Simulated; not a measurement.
# GeNH3 (triplet): correlated methods under varied settings at a displaced geometry (v1)

Aim: run GeNH3 (triplet) at one geometry under a spread of methods and options, and see what each costs and gives.

Program: an electronic-structure code, Gaussian basis. Level of theory: the settings change from run to run. These are calculated values, not measurements.

28 further runs of the same task are left out: 15 that didn't finish, 13 set aside as unsound or not needed.

### 1 What is computed

The geometry is a PBE0/def2-TZVP stationary point (not a proven minimum) with its atoms shifted at random (size 0.040 Å). No spin-orbit coupling is included. The filled d shell of Ge may be among the frozen orbitals whatever the setting's name suggests; the logs give the count.

5 atoms, charge 0, spin multiplicity 3.

Atoms are counted from 1 here; the program's logs count them from 0.

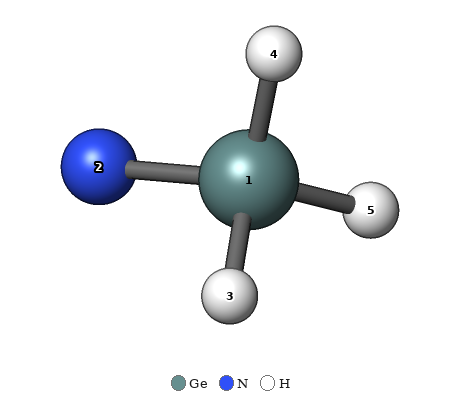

The structure; germanium teal, nitrogen blue, hydrogen white; atoms are numbered from 1 in the order of the file.

Geometry (Å):

```
atom    x (Å)    y (Å)    z (Å)
 Ge1  -0.2783   0.0002   0.0043
  N2   1.6152  -0.0016  -0.0127
  H3  -0.7235   1.4990  -0.0464
  H4  -0.8057  -0.7541   1.2449
  H5  -0.8560  -0.7353  -1.3342
```

### 2 CASSCF(4,4)/cc-pVDZ

in.yaml reads:

```yaml
crystal:
  periodic: [false, false, false]
  atoms:
    - {symbol: Ge, position_ang: [-0.278348, 0.000169, 0.004339]}
    - {symbol: N, position_ang: [1.615179, -0.001568, -0.012741]}
    - {symbol: H, position_ang: [-0.723504, 1.498965, -0.046371]}
    - {symbol: H, position_ang: [-0.805680, -0.754091, 1.244915]}
    - {symbol: H, position_ang: [-0.855993, -0.735288, -1.334193]}
basis:
  gaussian: {orbitals: cc-pVDZ}
magnetization: {spin_polarized: false, initial_magnetization: 2}
hamiltonian: {pseudopotentials: {relativity: none}}
correlation: {active_space: {window: {electrons: 4, orbitals: 4}, states: [{multiplicity: 3, weights: [1, 1, 1, 0.5]}], root: 2}}
```

Started as:

```bash
$ dft run in.yaml --threads 1 --pin off --events-out ev --progress --plain --max-ram 2393MiB
```

What it wrote:

```text
Functional definition: HF
  name "HF"
  cite "Fock, Z. Phys. 61, 126 (1930) doi:10.1007/BF01340294"
  parent pbe
  exchange = exact_x
  correlation = 0
1101 factors; integrals over basis functions are off by at most 2.1e-7 eV
mean field evaluation 1: about -57997.5515 eV, gradient 1.4e1 eV
mean field evaluation 2: about -57997.5547 eV, gradient 1.4e1 eV
mean field evaluation 4: about -57999.6216 eV, gradient 2.8e0 eV
mean field evaluation 8: about -57999.6546 eV, gradient 2.5e-4 eV
mean field -57999.65464924 eV, -2131.4479947818 hartree, gradient 2.6e-6 eV, S^2 2.000000; 0 other end points of the search recorded, 0 dependent functions left out
reference -57999.65464924 eV, -2131.4479947818 hartree; 22, 20 occupied and 34, 36 virtual orbitals, 1101 factors
state -57999.66140929 eV, -2131.4482432090 hartree
state -57997.41468642 eV, -2131.3656776662 hartree
state -57997.36758854 eV, -2131.3639468513 hartree
state -57990.79195350 eV, -2131.1222967207 hartree
Total energy: -57997.36758854 eV, -2131.3639468513 hartree
```

Run time: 3.5 s. Hardware: 1 thread of Arm Neoverse V2, shared host.

From the report: 36 determinants; active occupations (of the averaged states) 1.41, 1.29, 1.16, 0.15.

### 3 CCSD on UHF/STO-3G

in.yaml reads:

```yaml
crystal:
  periodic: [false, false, false]
  atoms:
    - {symbol: Ge, position_ang: [-0.278348, 0.000169, 0.004339]}
    - {symbol: N, position_ang: [1.615179, -0.001568, -0.012741]}
    - {symbol: H, position_ang: [-0.723504, 1.498965, -0.046371]}
    - {symbol: H, position_ang: [-0.805680, -0.754091, 1.244915]}
    - {symbol: H, position_ang: [-0.855993, -0.735288, -1.334193]}
basis:
  gaussian: {orbitals: STO-3G}
magnetization: {spin_polarized: true, initial_magnetization: 2}
correlation: {method: ccsd, electrons: valence}
```

The command is unchanged.

What it wrote (excerpt; [...] marks lines left out):

```text
Functional definition: HF
  name "HF"
  cite "Fock, Z. Phys. 61, 126 (1930) doi:10.1007/BF01340294"
  parent pbe
[...]
282 factors; integrals over basis functions are off by at most 4.2e-5 eV
[...]
mean field -57339.86024983 eV, -2107.2009978279 hartree, gradient 7.9e-6 eV, S^2 2.025211; 1 other end points of the search recorded, 0 dependent functions left out
determinant -57339.86024983 eV, -2107.2009978279 hartree, with singles and doubles -57341.99475170 eV, -2107.2794393248 hartree
determinant -57336.54825320 eV, -2107.0792841970 hartree, with singles and doubles -57338.55186902 eV, -2107.1529157200 hartree
10 core orbitals not correlated: weight in the atoms' cores, before any rotation towards them, 1.000 or more for the frozen orbitals, at most 0.000 for the correlated occupied ones
reference -57339.86024983 eV, -2107.2009978279 hartree; 12, 10 occupied and 4, 6 virtual orbitals, 282 factors
second order -1.38982499 eV of doubles, -0.00000000 eV of singles
cycle   1  -2.13447162 eV  change    3.0e-5 eV  update   9.4e-4
[...]
cycle   7  -2.13525779 eV  change   -1.9e-5 eV  update   6.1e-6
Total energy: -57341.99550762 eV, -2107.2794671044 hartree
```

It took 0.39 s on 1 thread of Arm Neoverse V2, shared host.

From the report: ⟨S²⟩ of the determinant 2.025 (pure triplet: 2.00); correlation -2.1353 eV; T1 0.008; largest double amplitude 0.08.

### 4 NEVPT2(6,5)/STO-3G

in.yaml, as its differences from that of step 3:

```diff
@@ -10,3 +10,4 @@
   gaussian: {orbitals: STO-3G}
-magnetization: {spin_polarized: true, initial_magnetization: 2}
-correlation: {method: ccsd, electrons: valence}
+magnetization: {spin_polarized: false, initial_magnetization: 2}
+correlation: {method: sc_nevpt2, electrons: all, active_space: {window: {electrons: 6, orbitals: 5}}}
+output: {forces: true}
```

Same command.

What it wrote (excerpt; [...] marks lines left out):

```text
Functional definition: HF
  name "HF"
  cite "Fock, Z. Phys. 61, 126 (1930) doi:10.1007/BF01340294"
  parent pbe
[...]
282 factors; integrals over basis functions are off by at most 4.2e-5 eV
[...]
mean field -57339.73812790 eV, -2107.1965099297 hartree, gradient 1.5e-6 eV, S^2 2.000000; 0 other end points of the search recorded, 0 dependent functions left out
reference -57339.73812790 eV, -2107.1965099297 hartree; 22, 20 occupied and 4, 6 virtual orbitals, 282 factors
state -57340.36085246 eV, -2107.2193946353 hartree
state -57340.36085246 eV, -2107.2193946353 hartree; corrected -57341.45683463 eV, -2107.2596712373 hartree
[...]
WARN: the results are in doubt because close orbitals or states may skew the forces
Total energy: -57341.45683463 eV, -2107.2596712373 hartree
Atom 0 at    -0.278348     0.000169     0.004339 Å, force    -3.317455    -0.168604    -1.185460 eV/Å
Atom 1 at     1.615179    -0.001568    -0.012741 Å, force     1.092784    -0.099080    -0.014087 eV/Å
Atom 2 at    -0.723504     1.498965    -0.046371 Å, force     0.484048    -2.107593     0.227992 eV/Å
Atom 3 at    -0.805680    -0.754091     1.244915 Å, force     0.623777     1.056961    -1.489043 eV/Å
Atom 4 at    -0.855993    -0.735288    -1.334193 Å, force     1.116846     1.318317     2.460599 eV/Å
Dipole moment:    -0.248339    -0.005264     0.026667 e Å
In doubt: close orbitals or states may skew the forces
```

Wall time 0.6 s (1 thread of Arm Neoverse V2, shared host).

From the report: 100 determinants; active occupations 2.00, 1.96, 1.00, 1.00, 0.04. Mind the lines of doubt at the end of the log.

### 5 CASSCF(4,6)/cc-pVDZ

in.yaml, as its differences from that of step 4:

```diff
@@ -9,5 +9,6 @@
 basis:
-  gaussian: {orbitals: STO-3G}
+  gaussian: {orbitals: cc-pVDZ}
 magnetization: {spin_polarized: false, initial_magnetization: 2}
-correlation: {method: sc_nevpt2, electrons: all, active_space: {window: {electrons: 6, orbitals: 5}}}
-output: {forces: true}
+hamiltonian: {pseudopotentials: {relativity: none}}
+correlation: {active_space: {window: {electrons: 4, orbitals: 6}}}
+scf: {lower_state_search: off}
```

The command is unchanged.

What it wrote:

```text
Functional definition: HF
  name "HF"
  cite "Fock, Z. Phys. 61, 126 (1930) doi:10.1007/BF01340294"
  parent pbe
  exchange = exact_x
  correlation = 0
these checks for a lower state are left out or cut short: stability, starts, cluster_reference, orbital_swaps, neighbouring_geometries, increment
591 factors; integrals over basis functions are off by at most 9.0e-4 eV
mean field evaluation 1: about -57997.5510 eV, gradient 1.4e1 eV
mean field evaluation 2: about -57997.5543 eV, gradient 1.4e1 eV
mean field evaluation 4: about -57999.6211 eV, gradient 2.8e0 eV
mean field evaluation 8: about -57999.6545 eV, gradient 2.5e-4 eV
mean field -57999.65445683 eV, -2131.4479877108 hartree, gradient 2.6e-6 eV, S^2 2.000000; 0 other end points of the search recorded, 0 dependent functions left out
reference -57999.65445683 eV, -2131.4479877108 hartree; 22, 20 occupied and 34, 36 virtual orbitals, 591 factors
state -58000.76949686 eV, -2131.4889646761 hartree
Total energy: -58000.76949686 eV, -2131.4889646761 hartree
Checks for a lower state left out: stability, starts, cluster_reference, orbital_swaps, neighbouring_geometries, increment
```

It took 0.96 s on 1 thread of Arm Neoverse V2, shared host.

From the report: 225 determinants; active occupations 1.97, 0.99, 0.99, 0.03, 0.01, 0.01.

### 6 CCSD on ROHF/def2-SVP

in.yaml, as its differences from that of step 5:

```diff
@@ -9,6 +9,5 @@
 basis:
-  gaussian: {orbitals: cc-pVDZ}
+  gaussian: {orbitals: def2-SVP}
 magnetization: {spin_polarized: false, initial_magnetization: 2}
-hamiltonian: {pseudopotentials: {relativity: none}}
-correlation: {active_space: {window: {electrons: 4, orbitals: 6}}}
-scf: {lower_state_search: off}
+correlation: {method: ccsd, electrons: outside_noble_gas}
+accuracy: high
```

Same command.

What it wrote (excerpt; [...] marks lines left out):

```text
Functional definition: HF
  name "HF"
  cite "Fock, Z. Phys. 61, 126 (1930) doi:10.1007/BF01340294"
  parent pbe
[...]
1265 factors; integrals over basis functions are off by at most 4.5e-9 eV
[...]
mean field -57991.96423558 eV, -2131.1653772925 hartree, gradient 3.9e-8 eV, S^2 2.000000; 2 other end points of the search recorded, 0 dependent functions left out
[...]
determinant -57991.96423558 eV, -2131.1653772925 hartree, with singles and doubles -57998.57045742 eV, -2131.4081514670 hartree
determinant -57989.87229922 eV, -2131.0885000493 hartree, with singles and doubles -57996.41564293 eV, -2131.3289634951 hartree
determinant -57989.83746494 eV, -2131.0872199131 hartree, with singles and doubles -57996.37475476 eV, -2131.3274608826 hartree
15 core orbitals not correlated: weight in the atoms' cores, before any rotation towards them, 0.997 or more for the frozen orbitals, at most 0.002 for the correlated occupied ones
reference -57991.96423558 eV, -2131.1653772925 hartree; 7, 5 occupied and 39, 41 virtual orbitals, 1265 factors
second order -5.39774233 eV of doubles, -0.11197960 eV of singles
cycle   1  -6.60655972 eV  change   -3.4e-4 eV  update   7.6e-4
[...]
cycle  24  -6.60715093 eV  change  -4.0e-10 eV  update  8.8e-10
Total energy: -57998.57138651 eV, -2131.4081856106 hartree
```

It took 8 s on 1 thread of Arm Neoverse V2, shared host; peak memory 0.25 GiB.

From the report: correlation -6.6072 eV; T1 0.022; largest double amplitude 0.04.

### 7 The runs in one table

 † marks a result that the program doubts.

```
                                             level         correlated  functions  energy (eV)    time
CASSCF(4,4)/cc-pVDZ (excited root 2 of an average)                            56  -57997.3676   3.5 s
                                CCSD on UHF/STO-3G            valence         26  -57341.9955  0.39 s
                              NEVPT2(6,5)/STO-3G †                all         26  -57341.4568   0.6 s
                               CASSCF(4,6)/cc-pVDZ                            56  -58000.7695  0.96 s
                             CCSD on ROHF/def2-SVP  outside noble gas         61  -57998.5714     8 s
```

### 8 Summary of results

| quantity | value |
| --- | --- |
| runs | 5 |
| quickest | CCSD on UHF/STO-3G, 0.39 s |
| slowest | CCSD on ROHF/def2-SVP, 8 s |

Total energies in different bases, with other cores or another treatment of relativity can't be set against each other. CCSD on ROHF/def2-SVP took 21 times as long as CCSD on UHF/STO-3G; the jobs differ in more than the method.
